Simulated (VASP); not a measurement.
# Density of states of Cr

Chromium (Cr) (space group Im3̄m, No. 229), with a = 2.825 Å. Calculated in VASP with the PBE functional (14 × 14 × 14 k-points). Moments: Cr 0.8 μB, half of them up and half down, so that they cancel; whether another order lies lower isn't shown here. The curves are smoothed (Gaussian, σ = 0.1 eV). Projections count the spheres around the atoms, so they don't add up to the total; percentages are shares of the projected part. Zero is the Fermi level.

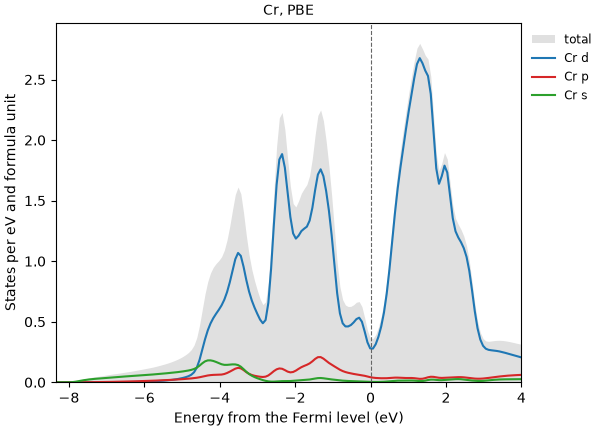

At the Fermi level the density of states is 0.37 states per eV and formula unit, mostly Cr d (88 %) with Cr p (11 %). That is read off the smoothed curve; the run's unsmoothed value, 0.32, hangs more on the mesh. The Fermi level lies at a dip of the curve, which within 1.5 eV rises to 2.2 below and 2.8 above. The highest peak of filled states in the plot, at about −1.3 eV, is mainly Cr d (88 %) with Cr p (10 %).

The cell's volume is 6 % below the measured one.

Cost of the run (VASP, SCF and DOS, PBE+D3(BJ), spin-polarised, Cr, 2 atoms, k-mesh 14×14×14, cutoff 400 eV): 37 s of wall time on 4 MPI ranks of AMD EPYC 7R43 (Zen 3), shared host.
